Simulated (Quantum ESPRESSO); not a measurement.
# Bands by layer and vacuum level of monolayer T-TiTe2, part 5 of 7

How far below the vacuum do the levels of monolayer T-TiTe2 lie, and where along the normal do they sit? Spin–orbit coupling is left out of the bands unless a step names it.

From the literature, measured:
- Band energy, conduction band minimum at M against Fermi level: -0.08 eV (ARPES, 21.2 eV photons; MBE-grown single layer, measured above the CDW transition; Relative to Fermi level, so depends on doping and substrate charge transfer; telluride end of the alloy series). “Controlling the Charge Density Wave Transition in Single-Layer TiTe2xSe2(1–x) Alloys by Band Gap Engineering”, 2023, pmc:10786161.

Quantum ESPRESSO 7.5; DFT, PBEsol, plane waves, ultrasoft GBRV pseudopotentials, scalar-relativistic.

So far. Step 2 (The crystal that the slab is cut from: self-consistent …): The run ends at a pressure of -2.23 GPa, with forces up to 0.10 eV/Å. Step 4 (Projected DOS and spectra): At the Fermi level the DOS is 1.29 states/eV a cell, and on the broadened curves Ti 3d holds 69 % of the total there.

### Step 6. Self-consistent run

The self-consistent run comes first.

The input, scf.in:

```
&control
  calculation = 'scf'
  prefix = 'pes'
  outdir = './tmp'
  pseudo_dir = './pp'
  tprnfor = .true.
/
&system
  ibrav = 0
  nat = 3
  ntyp = 2
  ecutwfc = 40.0
  ecutrho = 200.0
  occupations = 'smearing'
  nbnd = 20
  smearing = 'fd'
  degauss = 0.00147
/
&electrons
  conv_thr = 1.8e-08
  mixing_beta = 0.3
  electron_maxstep = 120
  mixing_mode = 'local-TF'
/
ATOMIC_SPECIES
Te 127.6000 te_pbesol_v1.uspp.F.UPF
Ti 47.8670 ti_pbesol_v1.4.uspp.F.UPF
CELL_PARAMETERS angstrom
 3.777000210 0.000000000 0.000000000
 -1.888500100 3.270976610 0.000000000
 0.000000000 0.000000000 18.415349950
ATOMIC_POSITIONS crystal
Te 0.666666670 0.333333330 0.591387910
Ti 0.000000000 0.000000000 0.500000000
Te 0.333333330 0.666666670 0.408612090
K_POINTS automatic
12 12 1 0 0 0
```

On the command line:

```console
> OMP_NUM_THREADS=1 mpirun -n 4 pw.x -nk 4 -in scf.in > scf.out
```

The program printed:

```text
[banner, memory and clock lines left out]
Program PWSCF v.7.5 starts

          URL

     Message from routine setup:
     using ibrav=0 with symmetry is DISCOURAGED, use correct ibrav instead

     G-vector sticks info

     bravais-lattice index     =            0
     lattice parameter (alat)  =       7.1375  a.u.
     unit-cell volume          =    1535.3275 (a.u.)^3
     number of atoms/cell      =            3
     number of atomic types    =            2
     number of electrons       =        24.00
     number of Kohn-Sham states=           20
     kinetic-energy cutoff     =      40.0000  Ry
     charge density cutoff     =     200.0000  Ry
     scf convergence threshold =      1.8E-08
     mixing beta               =       0.3000
     number of iterations used =            8  local-TF  mixing
     Exchange-correlation= SLA  PW   PSX  PSC
                           (   1   4  10   8   0   0   0)

     celldm(1)=   7.137496  celldm(2)=   0.000000  celldm(3)=   0.000000
     celldm(4)=   0.000000  celldm(5)=   0.000000  celldm(6)=   0.000000

     crystal axes: (cart. coord. in units of alat)
               a(1) = (   1.000000   0.000000   0.000000 )
               a(2) = (  -0.500000   0.866025   0.000000 )
               a(3) = (   0.000000   0.000000   4.875655 )

     reciprocal axes: (cart. coord. in units 2 pi/alat)
               b(1) = (  1.000000  0.577351 -0.000000 )
               b(2) = (  0.000000  1.154701  0.000000 )
               b(3) = (  0.000000 -0.000000  0.205101 )

     PseudoPot. # 1 for Te read from file:
     ./pp/te_pbesol_v1.uspp.F.UPF
     Pseudo is Ultrasoft + core correction, Zval =  6.0
     Generated by new atomic code, or converted to UPF format
     Using radial grid of  891 points,  5 beta functions with:
                l(1) =   0
                l(2) =   0
                l(3) =   1
                l(4) =   1
                l(5) =   2
     Q(r) pseudized with  6 coefficients,  rinner =    1.800   1.800   1.800
                                                       1.800   1.800

     PseudoPot. # 2 for Ti read from file:
     ./pp/ti_pbesol_v1.4.uspp.F.UPF
     Pseudo is Ultrasoft + core correction, Zval = 12.0
     Generated by new atomic code, or converted to UPF format
     Using radial grid of  851 points,  6 beta functions with:
                l(1) =   0
                l(2) =   0
                l(3) =   1
                l(4) =   1
                l(5) =   2
                l(6) =   2
     Q(r) pseudized with  6 coefficients,  rinner =    1.000   1.000   1.000
                                                       1.000   1.000

     atomic species   valence    mass     pseudopotential
     Te                6.00   127.60000     Te( 1.00)
     Ti               12.00    47.86700     Ti( 1.00)

     12 Sym. Ops., with inversion, found

   Cartesian axes

     site n.     atom                  positions (alat units)
         1        Te     tau(   1) = (   0.5000000   0.2886750   2.8834034  )
         2        Ti     tau(   2) = (   0.0000000   0.0000000   2.4378275  )
         3        Te     tau(   3) = (  -0.0000000   0.5773500   1.9922516  )

     number of k points=    19  Fermi-Dirac smearing, width (Ry)=  0.0015
                       cart. coord. in units 2pi/alat
        k(    1) = (   0.0000000   0.0000000   0.0000000), wk =   0.0138889
        k(    2) = (   0.0000000   0.0962251   0.0000000), wk =   0.0833333
        k(    3) = (   0.0000000   0.1924502   0.0000000), wk =   0.0833333
        k(    4) = (   0.0000000   0.2886753   0.0000000), wk =   0.0833333
        k(    5) = (   0.0000000   0.3849004   0.0000000), wk =   0.0833333
        k(    6) = (   0.0000000   0.4811254   0.0000000), wk =   0.0833333
        k(    7) = (   0.0000000  -0.5773505   0.0000000), wk =   0.0416667
        k(    8) = (   0.0833333   0.1443376   0.0000000), wk =   0.0833333
        k(    9) = (   0.0833333   0.2405627   0.0000000), wk =   0.1666667
        k(   10) = (   0.0833333   0.3367878   0.0000000), wk =   0.1666667
        k(   11) = (   0.0833333   0.4330129   0.0000000), wk =   0.1666667
        k(   12) = (   0.0833333   0.5292380   0.0000000), wk =   0.1666667
        k(   13) = (   0.1666667   0.2886753   0.0000000), wk =   0.0833333
        k(   14) = (   0.1666667   0.3849004   0.0000000), wk =   0.1666667
        k(   15) = (   0.1666667   0.4811254   0.0000000), wk =   0.1666667
        k(   16) = (   0.1666667   0.5773505   0.0000000), wk =   0.0833333
        k(   17) = (   0.2500000   0.4330129   0.0000000), wk =   0.0833333
        k(   18) = (   0.2500000   0.5292380   0.0000000), wk =   0.1666667
        k(   19) = (   0.3333333   0.5773505   0.0000000), wk =   0.0277778

     Dense  grid:    73207 G-vectors     FFT dimensions: (  36,  36, 160)

     Smooth grid:    52455 G-vectors     FFT dimensions: (  30,  30, 144)

     Initial potential from superposition of free atoms

     starting charge      22.9996, renormalised to      24.0000

     negative rho (up, down):  3.572E-03 0.000E+00
     Starting wfcs are   18 randomized atomic wfcs +    2 random wfcs

     per-process dynamical memory:    60.0 Mb

     Self-consistent Calculation

     iteration #  1     ecut=    40.00 Ry     beta= 0.30
     Davidson diagonalization with overlap
     ethr =  1.00E-02,  avg # of iterations =  5.1

     negative rho (up, down):  2.016E-03 0.000E+00

     total energy              =    -172.20484863 Ry
     estimated scf accuracy    <       0.83612191 Ry

     iteration #  2     ecut=    40.00 Ry     beta= 0.30
     Davidson diagonalization with overlap
     ethr =  3.48E-03,  avg # of iterations =  1.0

     negative rho (up, down):  1.376E-03 0.000E+00

     total energy              =    -172.18338453 Ry
     estimated scf accuracy    <       0.29122704 Ry

     iteration #  3     ecut=    40.00 Ry     beta= 0.30
     Davidson diagonalization with overlap
     ethr =  1.21E-03,  avg # of iterations =  1.4

     negative rho (up, down):  1.064E-03 0.000E+00

     total energy              =    -172.14378909 Ry
     estimated scf accuracy    <       0.12704826 Ry

     iteration #  4     ecut=    40.00 Ry     beta= 0.30
     Davidson diagonalization with overlap
     ethr =  5.29E-04,  avg # of iterations =  4.0

     negative rho (up, down):  1.186E-03 0.000E+00

     total energy              =    -172.16086828 Ry
     estimated scf accuracy    <       0.01101393 Ry

     iteration #  5     ecut=    40.00 Ry     beta= 0.30
     Davidson diagonalization with overlap
     ethr =  4.59E-05,  avg # of iterations =  7.3

     negative rho (up, down):  1.217E-03 0.000E+00

     total energy              =    -172.15994776 Ry
     estimated scf accuracy    <       0.01027842 Ry

     iteration #  6     ecut=    40.00 Ry     beta= 0.30
     Davidson diagonalization with overlap
     ethr =  4.28E-05,  avg # of iterations =  2.7

     negative rho (up, down):  1.135E-03 0.000E+00

     total energy              =    -172.15915648 Ry
     estimated scf accuracy    <       0.00384552 Ry

     iteration #  7     ecut=    40.00 Ry     beta= 0.30
     Davidson diagonalization with overlap
     ethr =  1.60E-05,  avg # of iterations =  5.2

     negative rho (up, down):  2.983E-03 0.000E+00

     total energy              =    -172.15904538 Ry
     estimated scf accuracy    <       0.00442296 Ry

     iteration #  8     ecut=    40.00 Ry     beta= 0.30
     Davidson diagonalization with overlap
     ethr =  1.60E-05,  avg # of iterations =  3.6

     negative rho (up, down):  2.308E-03 0.000E+00

     total energy              =    -172.15914980 Ry
     estimated scf accuracy    <       0.00111227 Ry

     iteration #  9     ecut=    40.00 Ry     beta= 0.30
     Davidson diagonalization with overlap
     ethr =  4.63E-06,  avg # of iterations =  3.2

     negative rho (up, down):  5.908E-03 0.000E+00

     total energy              =    -172.15929399 Ry
     estimated scf accuracy    <       0.00128547 Ry

     iteration # 10     ecut=    40.00 Ry     beta= 0.30
     Davidson diagonalization with overlap
     ethr =  4.63E-06,  avg # of iterations =  6.5

     negative rho (up, down):  5.457E-03 0.000E+00

     total energy              =    -172.15938591 Ry
     estimated scf accuracy    <       0.00018665 Ry

     iteration # 11     ecut=    40.00 Ry     beta= 0.30
     Davidson diagonalization with overlap
     ethr =  7.78E-07,  avg # of iterations =  4.1

     negative rho (up, down):  3.344E-03 0.000E+00

     total energy              =    -172.15940448 Ry
     estimated scf accuracy    <       0.00004943 Ry

     iteration # 12     ecut=    40.00 Ry     beta= 0.30
     Davidson diagonalization with overlap
     ethr =  2.06E-07,  avg # of iterations =  5.6

     negative rho (up, down):  3.393E-03 0.000E+00

     total energy              =    -172.15941053 Ry
     estimated scf accuracy    <       0.00000356 Ry

     iteration # 13     ecut=    40.00 Ry     beta= 0.30
     Davidson diagonalization with overlap
     ethr =  1.48E-08,  avg # of iterations =  2.1

     negative rho (up, down):  3.427E-03 0.000E+00

     total energy              =    -172.15941176 Ry
     estimated scf accuracy    <       0.00000037 Ry

     iteration # 14     ecut=    40.00 Ry     beta= 0.30
     Davidson diagonalization with overlap
     ethr =  1.55E-09,  avg # of iterations =  1.9

     negative rho (up, down):  3.422E-03 0.000E+00

     total energy              =    -172.15941178 Ry
     estimated scf accuracy    <       0.00000009 Ry

     iteration # 15     ecut=    40.00 Ry     beta= 0.30
     Davidson diagonalization with overlap
     ethr =  3.67E-10,  avg # of iterations =  1.9

     negative rho (up, down):  3.427E-03 0.000E+00

     End of self-consistent calculation

          k = 0.0000 0.0000 0.0000 (  6509 PWs)   bands (ev):

   -57.7362 -34.0857 -34.0857 -34.0622 -12.5344 -11.5949  -4.6765  -2.1186
    -2.1186  -1.7078  -0.0904  -0.0904   0.1170   0.5963   0.5963   3.0066
     3.0066   3.5409   4.0614   4.5043

          k = 0.0000 0.0962 0.0000 (  6559 PWs)   bands (ev):

   -57.7360 -34.0886 -34.0863 -34.0616 -12.4585 -11.5486  -4.5908  -2.4822
    -2.1048  -1.4461  -0.5746  -0.3375   0.0130   0.6901   0.7727   2.5349
     2.8954   3.6625   4.1606   4.6532

          k = 0.0000 0.1925 0.0000 (  6549 PWs)   bands (ev):

   -57.7354 -34.0966 -34.0882 -34.0598 -12.2385 -11.4172  -4.3448  -3.0337
    -2.0796  -1.7090  -1.2214  -0.7295  -0.1005   0.8009   0.9458   1.9307
     2.7078   3.9691   4.4404   4.9860

          k = 0.0000 0.2887 0.0000 (  6562 PWs)   bands (ev):

   -57.7347 -34.1074 -34.0907 -34.0574 -11.9003 -11.2252  -3.9960  -3.6175
    -2.8523  -2.0893  -1.3359  -1.0321  -0.2901   0.8802   0.9297   1.8485
     2.6265   4.4149   4.7670   5.3509

          k = 0.0000 0.3849 0.0000 (  6558 PWs)   bands (ev):

   -57.7339 -34.1183 -34.0932 -34.0550 -11.4972 -11.0202  -4.3550  -3.9145
    -3.2996  -2.1664  -1.6961  -1.1803  -0.4435   0.8118   0.9507   2.1905
     2.6383   4.3232   5.0833   5.3942

          k = 0.0000 0.4811 0.0000 (  6558 PWs)   bands (ev):

   -57.7333 -34.1262 -34.0951 -34.0533 -11.1228 -10.8781  -5.0347  -4.2856
    -2.9347  -2.2614  -2.0374  -1.2215  -0.5237   0.7127   0.9852   2.5327
     2.6666   4.0082   4.7431   5.5098

          k = 0.0000-0.5774 0.0000 (  6572 PWs)   bands (ev):

   -57.7331 -34.1291 -34.0957 -34.0527 -10.9122 -10.8787  -5.3075  -4.4242
    -2.7381  -2.3018  -2.1802  -1.2272  -0.5517   0.6778   0.9804   2.6119
     2.6782   4.1445   4.4320   5.2609

          k = 0.0833 0.1443 0.0000 (  6549 PWs)   bands (ev):

   -57.7356 -34.0939 -34.0877 -34.0604 -12.3104 -11.4596  -4.4246  -2.8716
    -2.1083  -1.2890  -1.2699  -0.7655   0.0141   0.7939   0.8634   2.1894
     2.5825   3.8737   4.3527   4.8895

          k = 0.0833 0.2406 0.0000 (  6553 PWs)   bands (ev):

[...]
2.3604   4.2539   4.6981   5.2679

          k = 0.0833 0.3368 0.0000 (  6535 PWs)   bands (ev):

[...]
2.4648   4.7113   4.9562   5.6418

          k = 0.0833 0.4330 0.0000 (  6550 PWs)   bands (ev):

[...]
2.6301   4.3492   5.3585   5.6079

          k = 0.0833 0.5292 0.0000 (  6558 PWs)   bands (ev):

[...]
2.6281   4.2800   4.8752   5.7564

          k = 0.1667 0.2887 0.0000 (  6529 PWs)   bands (ev):

[...]
2.3523   4.7091   5.0314   5.6835

          k = 0.1667 0.3849 0.0000 (  6541 PWs)   bands (ev):

[...]
2.5832   4.9332   5.3317   5.8335

          k = 0.1667 0.4811 0.0000 (  6571 PWs)   bands (ev):

[...]
2.6246   4.6350   5.4354   6.0312

          k = 0.1667 0.5774 0.0000 (  6576 PWs)   bands (ev):

   -57.7329 -34.1253 -34.1026 -34.0521 -10.8167 -10.8141  -5.0329  -4.2920
    -2.9806  -2.6877  -2.3247  -2.2466   0.1452   0.7583   0.8783   1.9067
     2.5177   4.6981   5.1482   6.2126

          k = 0.2500 0.4330 0.0000 (  6543 PWs)   bands (ev):

   -57.7331 -34.1207 -34.1041 -34.0527 -11.0263 -10.7996  -4.4520  -4.2186
    -3.2090  -2.7268  -2.7236  -2.0010   0.3817   0.6910   0.8387   1.5892
     2.6165   5.0959   5.1175   6.1262

          k = 0.2500 0.5292 0.0000 (  6581 PWs)   bands (ev):

   -57.7328 -34.1211 -34.1086 -34.0518 -10.8030 -10.7333  -4.6721  -4.1996
    -3.6014  -2.9474  -2.4555  -2.2528   0.4002   0.7541   0.8156   1.7405
     2.3946   4.8175   5.4519   6.0025

          k = 0.3333 0.5774 0.0000 (  6591 PWs)   bands (ev):

   -57.7327 -34.1157 -34.1157 -34.0515 -10.7148 -10.7148  -4.3644  -4.1519
    -4.1519  -3.1161  -2.3533  -2.3533   0.4808   0.7701   0.7701   2.0168
     2.0168   4.7337   5.8771   5.8771

     the Fermi energy is    -0.4950 ev

!    total energy              =    -172.15941181 Ry
     estimated scf accuracy    <          2.4E-09 Ry
     smearing contrib. (-TS)   =      -0.00011599 Ry
     internal energy E=F+TS    =    -172.15929582 Ry

     The total energy is F=E-TS. E is the sum of the following terms:
     one-electron contribution =    -596.19247567 Ry
     hartree contribution      =     298.58023868 Ry
     xc contribution           =     -46.58631858 Ry
     ewald contribution        =     172.03925976 Ry

     convergence has been achieved in  15 iterations

     negative rho (up, down):  3.427E-03 0.000E+00

     Forces acting on atoms (cartesian axes, Ry/au):

     atom    1 type  1   force =     0.00000000    0.00000000    0.00505523
     atom    2 type  2   force =     0.00000000    0.00000000    0.00000000
     atom    3 type  1   force =     0.00000000   -0.00000000   -0.00505523

     Total force =     0.007149     Total SCF correction =     0.000009

     XML data file, charge density, pseudopotentials, collected wavefunctions

                                        0.00s GPU  (     405 calls)
```

It took 10 s on 4 MPI ranks of AMD EPYC 9R45, shared host.

Numbers from this step:

- free energy: -2342.3481 eV
- Fermi energy: -0.4950 eV

### Step 7. Planar potential and vacuum level

pp.x writes the bare plus Hartree potential and average.x takes its planar mean, whose flat part in the vacuum is the vacuum level.

The input, pp.in:

```
&inputpp
  prefix = 'pes'
  outdir = './tmp'
  filplot = 'v.dat'
  plot_num = 11
/
```

The input, average.in:

```
1
v.dat
1.0
400
3
3.779
```

On the command line:

```console
> OMP_NUM_THREADS=1 pp.x -in pp.in > pp.out
> OMP_NUM_THREADS=1 average.x < average.in > average.out
```

The program printed:

```text
[banner, memory and clock lines left out]
Program POST-PROC v.7.5 starts

          URL

     ./tmp/pes.save/

     IMPORTANT: XC functional enforced from input :
     Exchange-correlation= PBESOL
                           (   1   4  10   8   0   0   0)
     Any further DFT definition will be discarded
     Please, verify this is what you really want

     G-vector sticks info

     negative rho (up, down):  3.427E-03 0.000E+00

     Calling punch_plot, plot_num =  11
     Writing data to file  v.dat
     Message from routine chdens:
     namelist plot not found or invalid, exiting
```

Run time: 2.7 s. Hardware: 1 MPI rank.

Numbers from this step:

* work function, upper face: 4.985 eV
* work function, lower face: 4.985 eV

From the Fermi level. The planar mean, electrostatic potential by z:

| z (Å) | planar mean, electrostatic potential (eV) |
| --- | --- |
| 0 | 4.98 |
| 2 | 4.98 |
| 4 | 4.98 |
| 6 | 4.19 |
| 8 | 9.43 |
| 10 | -2.69 |
| 12 | 2.45 |
| 14 | 4.98 |
| 16 | 4.98 |
| 18 | 4.98 |

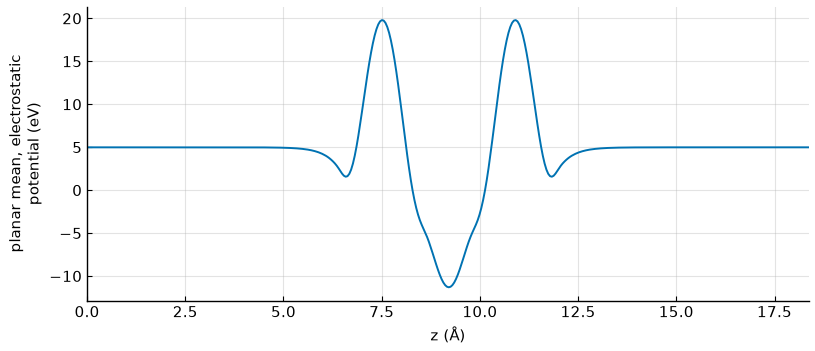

Planar mean, electrostatic potential, plotted against z.

(Continued in part 6 of 7.)

[Logs are printed without paths, hosts, clocks, repeated set-up lines and the standing remarks that a program may print on its own settings, such as how far it seeks lower states.]

[Hosts, paths, dates, database ids (printed as entryN), source tags and the programs' standing remarks are cut or masked in the printed files.]

[Maps of the electrostatic potential energy from the unnamed code leave out the sawtooth potential of an applied field or a dipole correction, so their vacuum need not be flat; work functions include it.]
